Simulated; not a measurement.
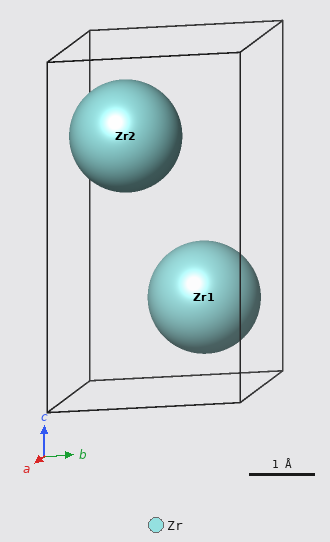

The structure (spheres-only view of the cell of the calculation, seen slightly off an axis; atoms are numbered from 1 in the order of the input). An atom can appear more than once, as a periodic image.

Run report: Zr, single-point calculation

System: Zr (2 atoms in the cell).
Method: DFT PBE, scalar-relativistic, plane waves, PAW, no spin polarisation.

The structure derives from an entry of the Crystallography Open Database. It belongs to a series of runs on one base structure; here: ratio of the length along z to the lengths across it x 1.1, volume and fractional coordinates fixed. Figures and captions count atoms from 1; the log counts them from 0 in places.

## The input
```yaml
crystal:
  lattice:
    - [3.1309313956, 0.0, 0.0]
    - [-1.5654656978, 2.7114661261, 0.0]
    - [0.0, 0.0, 5.4846547126]
  atoms:
    - { symbol: Zr, position: [0.3333333333, 0.6666666667, 0.25] }
    - { symbol: Zr, position: [0.6666666667, 0.3333333333, 0.75] }
basis:
  ecutwfc: 420
kpoints:
  mp_grid: { grid: [18, 18, 10] }
hamiltonian:
  xc: pbe
scf:
  occupations: { method: gaussian, width: 0.15 }
output:
  forces: true
  stress: true
  eigenvalues: true
  write_density: true
  write_potential: true
  elf: true
  volumetric_format: npy
```

Launched with:
```bash
dft run input.yaml --threads 1 --pin off --max-ram 2560MiB --backend cpu --events-out ev --progress --plain --runs-dir out
```

## Output
```
Engine: dft, aarch64-unknown-linux-gnu
Pseudopotentials: kind: paw
Pseudopotential: Zr, paw, valence charge 12, recommended cutoff 420 eV (normal), Zr.paw
Functional definition: PBE
  parameter kappa = 0.804
  parameter beta = 0.06672455060314922
  exchange = pbe_x(kappa = kappa, mu = beta*pi^2/3)
  correlation = pbe_c(beta = beta)
Crystal: 2 atoms, lattice volume = 46.562 Å³
Basis set: ecut = 420 eV, 895 PW (Γ), exchange–correlation on 48×48×80 points (8 copies of the dense FFT grid, shifted against one another)
Bands: 16, of which v1, the nominal top of the filled ones, is band 12 counted from 1 (11 counted from 0)
Symmetry: 24 space group operations
Space group: P63/mmc (ITA 194), of the structure as read, at distance tolerance 3.6e-5 Å
k-points: 222 of 3240
Non-local potential: Zr, projectors of the file, l = 0: 3, l = 1: 2, l = 2: 2, l = 3: 2
PAW form: soft (Blöchl's): semilocal exchange-correlation on the pseudo side does not see the compensation charge
PAW one-centre angular grid: Zr, 590 points (default); XC on 64 Gauss nodes
Initial density: superposition of atomic densities (neutral atoms: chi_scale 0, normalization atom), corrected by the library's trained network
Initial wavefunctions: pseudopotential atomic-orbital guess
Functional: x = pbe(κ = 0.804, μ = 0.2195149727645171), c = pbe(β = 0.06672455060314922)
SCF iter   1: F=—  HF=-8367.622291 eV  |F-HF|=—  |Δ(HF+E_count)|=         —  Δρ=2.77e-3  dr2=1.68e-3  ethr=1.77e-3  ⟨swp⟩=4.7  Hψ=14759  notcnv=0
preconditioner: auto → Kerker (q_TF=auto, 2.443 Å⁻¹)  [metal: Δε(μ)=0.011 eV  Ē_g=3.145 eV  σ=0.150 eV  W_gap=0.04  n_scr=10 (ndim 8)  ℏωp=15.4 eV  f_vac=0.000  D(μ)=2.30/eV (n_scr^D=22)]
SCF iter   2: F=—  HF=-8367.621285 eV  |F-HF|=—  |Δ(HF+E_count)|=   1.01e-3  Δρ=1.67e-3  dr2=6.94e-4  ethr=6.98e-6  ⟨swp⟩=2.7  Hψ=7704  notcnv=0
SCF iter   3: F=—  HF=-8367.621453 eV  |F-HF|=—  |Δ(HF+E_count)|=   1.68e-4  Δρ=3.12e-4  dr2=2.56e-5  ethr=2.89e-6  ⟨swp⟩=3.0  Hψ=6367  notcnv=0
SCF iter   4: F=—  HF=-8367.621445 eV  |F-HF|=—  |Δ(HF+E_count)|=   7.88e-6  Δρ=1.20e-4  dr2=4.50e-6  ethr=1.06e-7  ⟨swp⟩=2.1  Hψ=6034  notcnv=0
iter 5 did not close the SCF: its close was put off for the readings that it lacked (scf_convergence_deferred on its scf_iter line)
SCF iter   5: F=-8367.621444 eV  HF=-8367.621444 eV  |F-HF|=4.98e-10  |Δ(HF+E_count)|=   9.37e-7  Δρ=1.09e-5  dr2=4.17e-8  ethr=1.88e-8  ⟨swp⟩=3.0  Hψ=6358  notcnv=0
SCF iter   6: F=-8367.621444 eV  HF=-8367.621444 eV  |F-HF|=1.19e-9  |Δ(HF+E_count)|=   7.80e-9  Δρ=2.59e-6  dr2=2.47e-9  ethr=1.74e-10  ⟨swp⟩=4.9  Hψ=20038  notcnv=0
SCF 1 converged in 6 iterations: F = -8367.621444 eV  dr2 = 2.47e-9
  greatest PAW one-centre occupation: 0.996 electrons in one spin orbital (limit 2), on the Zr atom at site 1 (counted from 0), in its partial waves of l = 0
```

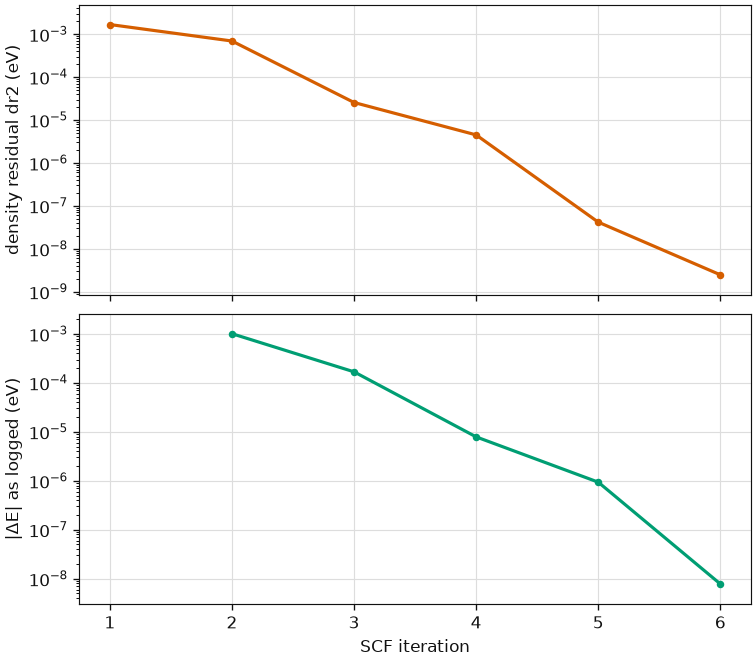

Convergence of the self-consistent field: density residual dr2 and size of the energy change against the SCF iteration. The residual falls at every step.

```
SCF converged after 6 iterations
Free energy (F): -8367.621444 eV
Harris-Foulkes:  -8367.621444 eV  (|F-HF|=1.19e-9)
Internal energy: -8367.595588 eV  (E = F + TS)
E sigma→0 (E₀):  -8367.608516 eV
Entropy (-TS):   -0.025856 eV (-12.928 meV/atom)
Fermi energy:    13.944458 eV
--- Per-component energies (eV) ---
  E_band       = -193.204505
  E_kinetic    = 665.540749
  E_local      = -1257.260707  (includes V_loc(G=0)·N_el)
  E_nonlocal   = 161.365468
  E_hartree    = 389.862094
  E_xc         = -322.916679
  E_vxc        = -381.335488  (∫ρ·V_xc dr)
  E_paw        = -5908.342544  (= ΣΔE_a)
  E_vpaw       = -161.237292  (= ΣTr[D̂ρ^β])
  E_aug_tail   = 0.000049  (compensation charges beyond the density's cutoff)
  E_ewald      = -2095.844020
  E_smearing   = -0.025856  (= −TS)
  E_closure    = 0.000000  (closes the sum)
  Σ components = -8367.621444   (vs F -8367.621444, Δ=0.00e0)
--- Forces (eV/Å), atoms counted from 1 ---
  atom   1  Zr    -0.00000000    -0.00000000     0.00000000
  atom   2  Zr     0.00000000     0.00000000    -0.00000000
  max |Σ_I F_I| component: 2.31e-18 eV/Å
--- Stress (GPa, compression-positive) ---
        2.119221       0.000000       0.000000
        0.000000       2.119221       0.000000
        0.000000       0.000000      -4.069689
  P = ⅓ Tr σ = 0.0563 GPa (0.563 kbar)
--- Band table (eV; the first three rows and the last of 222) ---
  k-point 0: bands = ["-34.7891", "-34.6842", "-13.2141", "-12.4016", "-12.3395", "-12.3395", "-12.2560", "-12.2560", "8.3647", "10.8979", "14.2289", "14.4708", "15.0100", "15.0100", "15.4981", "15.4981"]
  k-point 1: bands = ["-34.7865", "-34.6868", "-13.1953", "-12.4227", "-12.3374", "-12.3374", "-12.2581", "-12.2581", "8.4375", "10.8759", "14.1858", "14.3548", "14.9971", "14.9971", "15.4649", "15.4649"]
  k-point 2: bands = ["-34.7792", "-34.6943", "-13.1405", "-12.4836", "-12.3316", "-12.3316", "-12.2640", "-12.2640", "8.6499", "10.7931", "14.0673", "14.0780", "14.9718", "14.9718", "15.3761", "15.3761"]
  k-point 221: bands = ["-34.5980", "-34.5980", "-13.0441", "-13.0441", "-12.9289", "-12.9289", "-12.5351", "-12.5351", "12.6514", "12.6514", "12.8382", "12.8382", "14.0002", "14.0002", "15.8075", "15.8075"]
```

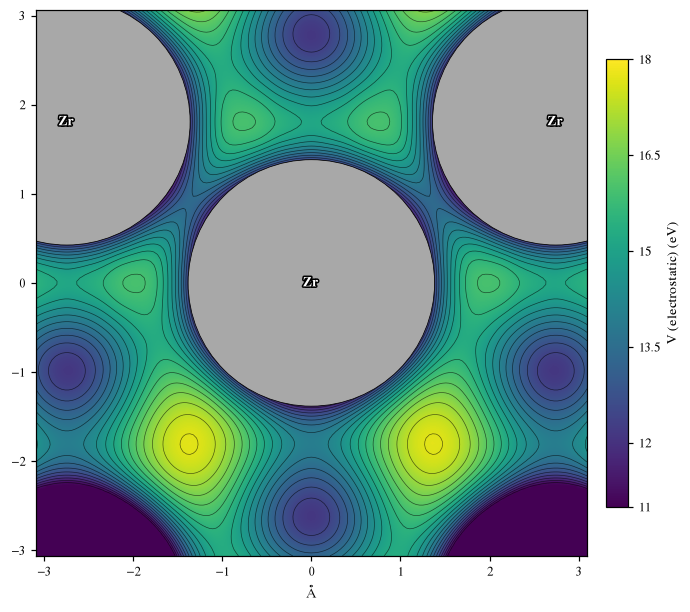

Electrostatic potential energy of an electron on the (110) plane of the conventional cell. Grey discs, where drawn, cover atomic cores. Outside the cores the potential energy rises away from the atoms and is highest about 2.3 Å from the nearest atoms; outside the discs it spans about 6 eV, and its zero is arbitrary. In a PAW calculation such maps are meaningful between the atoms, not at the nuclei.

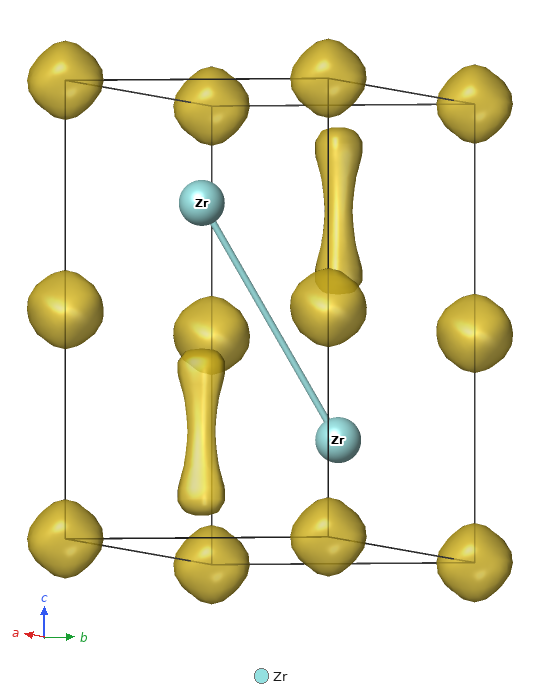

Isosurface of the ELF at 0.6 (yellow), seen at an oblique angle. Core shells and regions of very low density are left out. Sticks mark near contacts. The outline is the cell set on symmetry axes. Along the contacts the grid gives the following. Zr–Zr (3.13 Å): the ELF is about 0.20 at the midpoint; no localised pair between them. Zr–Zr (3.28 Å): the ELF is about 0.25 at the midpoint (no shared electron pair).

## Summary

| quantity | value |
| --- | --- |
| outcome | converged |
| space group (tolerance 0.01 Å) | P6₃/mmc (194) |
| electrons treated | 24 |
| free energy | −8367.6214 eV |
| Fermi energy | 13.944 eV |
| gap on the k-point mesh | none (metallic) |
| pressure | 0.06 GPa |
| largest force (length of the vector) | under 0.001 eV/Å |
| hardware | 1 thread of Arm Neoverse V1, 24 GiB of memory available, shared host |
| wall time | 11 s |
| peak memory | 0.41 GiB |
